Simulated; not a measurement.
**BePd: 5 runs along one coordinate**

System: BePd (2 atoms in the cell).
Method: DFT PBEsol, scalar-relativistic, plane waves, PAW, no spin polarisation.

The 5 runs differ only in the geometry, by a strain of the cell at fixed fractional positions. Against run 3, the strain is εxx = η and εyy = η. The structure derives from an entry of the Crystallography Open Database.

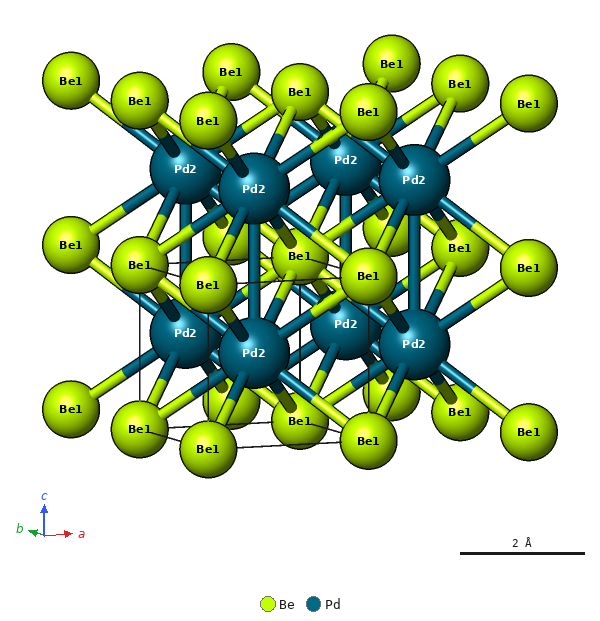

Figure 1. The structure of run 3 (ball-and-stick view of the cell of the calculation, repeated 2 × 2 × 2, seen slightly off an axis; atoms are numbered from 1 in the order of the input). An atom can appear more than once, as a periodic image.

## Input of run 3
```yaml
crystal:
  lattice:
    - [2.813, 0.0, 0.0]
    - [0.0, 2.813, 0.0]
    - [0.0, 0.0, 2.67235]
  atoms:
    - { symbol: Be, position: [0.0, 0.0, 0.0] }
    - { symbol: Pd, position: [0.5, 0.5, 0.5] }
basis:
  ecutwfc: 420
kpoints:
  mp_grid: { grid: [16, 16, 16] }
hamiltonian:
  xc: pbesol
scf:
  occupations: { method: gaussian, width: 0.15 }
output:
  forces: true
  stress: true
  eigenvalues: true
```

Command:
```bash
dft run input.yaml --threads 1 --pin off --max-ram 2560MiB --backend cpu --events-out ev --progress --plain --runs-dir out
```

Run 2 differs from it as follows:
```diff
-    - [2.813, 0.0, 0.0]
-    - [0.0, 2.813, 0.0]
+    - [2.742675, 0.0, 0.0]
+    - [0.0, 2.742675, 0.0]
```

## Results, with one run withheld

| run | strain parameter η (%) | free energy per atom, from the lowest run given (meV) | pressure (GPa) |
| --- | --- | --- | --- |
| 1 | −5.0000 | 122.54 | 35.99 |
| 2 | −2.5000 | ? | ? |
| 3 | 0.0000 | 0.00 | 7.92 |
| 4 | 2.5000 | 3.14 | −1.46 |
| 5 | 5.0000 | 38.69 | −8.59 |

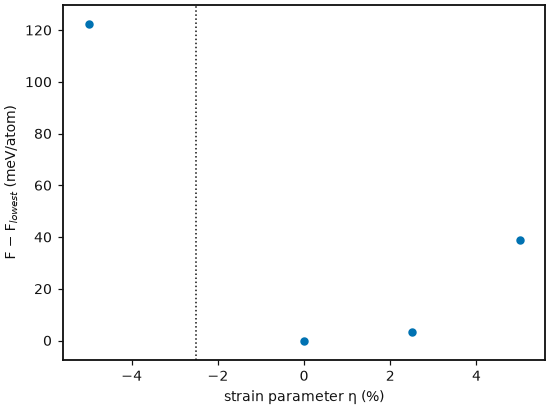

Figure 2. Free energy per atom of the runs given; the dotted line marks run 2.

Fit the runs given and predict run 2.

A quadratic polynomial in the coordinate, fitted to the 4 runs given, misses them by at most 2.30 meV per atom. With x = η − 0.6250, it reads F = −2.2086 − 4.3112 x + 3.1672 x² (meV per atom). At run 2 it gives 42.19 meV per atom, and the run itself gives 36.98. The fit has its minimum at η = 1.3056 %. The fit misses that run by 5.21 meV per atom.

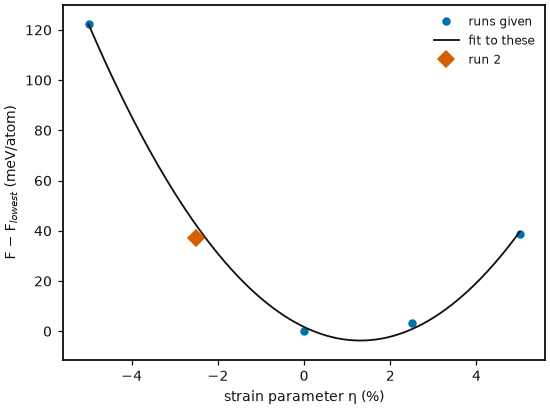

Figure 3. The fit and the withheld run.

## Output, shortened to warnings, some set-up lines, iterations and results (run 2)
```
Basis set: ecut = 420 eV, 389 PW (Γ), exchange–correlation on 40×40×36 points (8 copies of the dense FFT grid, shifted against one another)
Symmetry: 16 space group operations
k-points: 405 of 4096
Initial density: superposition of atomic densities (neutral atoms: chi_scale 0, normalization atom), corrected by the library's trained network
[...]
SCF iter   1: F=—  HF=-6998.146331 eV  |F-HF|=—  |Δ(HF+E_count)|=         —  Δρ=7.76e-3  dr2=1.09e-2  ethr=1.77e-3  ⟨swp⟩=5.0  Hψ=31582  notcnv=0
SCF iter   2: F=—  HF=-6998.144116 eV  |F-HF|=—  |Δ(HF+E_count)|=   2.22e-3  Δρ=4.00e-3  dr2=3.01e-3  ethr=5.43e-5  ⟨swp⟩=1.0  Hψ=8910  notcnv=0
SCF iter   3: F=—  HF=-6998.143376 eV  |F-HF|=—  |Δ(HF+E_count)|=   7.40e-4  Δρ=1.98e-4  dr2=4.32e-6  ethr=1.51e-5  ⟨swp⟩=2.6  Hψ=7986  notcnv=0
SCF iter   4: F=—  HF=-6998.143363 eV  |F-HF|=—  |Δ(HF+E_count)|=   1.28e-5  Δρ=2.36e-5  dr2=3.38e-8  ethr=2.16e-8  ⟨swp⟩=2.5  Hψ=9670  notcnv=0
SCF iter   5: F=-6998.143363 eV  HF=-6998.143363 eV  |F-HF|=7.82e-11  |Δ(HF+E_count)|=   4.63e-8  Δρ=3.20e-6  dr2=9.71e-10  ethr=1.69e-10  ⟨swp⟩=2.3  Hψ=8150  notcnv=0
SCF iter   6: F=-6998.143363 eV  HF=-6998.143363 eV  |F-HF|=2.91e-11  |Δ(HF+E_count)|=  3.71e-10  Δρ=5.84e-7  dr2=4.72e-11  ethr=4.85e-12  ⟨swp⟩=1.3  Hψ=17615  notcnv=0
SCF 1 converged in 6 iterations: F = -6998.143363 eV  dr2 = 4.72e-11
SCF converged after 6 iterations
Free energy (F): -6998.143363 eV
Harris-Foulkes:  -6998.143363 eV  (|F-HF|=2.91e-11)
Internal energy: -6998.135747 eV  (E = F + TS)
E sigma→0 (E₀):  -6998.139555 eV
Entropy (-TS):   -0.007616 eV (-3.808 meV/atom)
Fermi energy:    19.144246 eV
--- Per-component energies (eV) ---
  E_band       = -154.809728
  E_kinetic    = 538.522101
  E_local      = -2071.938206  (includes V_loc(G=0)·N_el)
  E_nonlocal   = 222.058755
  E_hartree    = 861.482681
  E_xc         = -190.117326
  E_vxc        = -235.740917  (∫ρ·V_xc dr)
  E_paw        = -3741.754048  (= ΣΔE_a)
  E_vpaw       = -330.676819  (= ΣTr[D̂ρ^β])
  E_aug_tail   = 0.000196  (compensation charges beyond the density's cutoff)
  E_ewald      = -2616.701955
  E_core_change = 0.312055  (= ΣΔE_core)
  E_smearing   = -0.007616  (= −TS)
  E_closure    = 0.000000  (closes the sum)
  Σ components = -6998.143363   (vs F -6998.143363, Δ=0.00e0)
--- Forces (eV/Å), atoms counted from 1 ---
  atom   1  Be    -0.00000000     0.00000000     0.00000000
  atom   2  Pd     0.00000000     0.00000000     0.00000000
  max |Σ_I F_I| component: 4.93e-31 eV/Å
--- Stress (GPa, compression-positive) ---
       18.570205       0.000000       0.000000
        0.000000      18.570205       0.000000
        0.000000       0.000000      23.220222
  P = ⅓ Tr σ = 20.1202 GPa (201.202 kbar)
```

Run times: 5 timed runs behind this (PBEsol single point; inputs of 2 atoms) needed 2.6 to 6.5 s of wall time each (median 6 s), on one thread of Arm Neoverse V1. The hosts were shared with other jobs. The program was a development build.
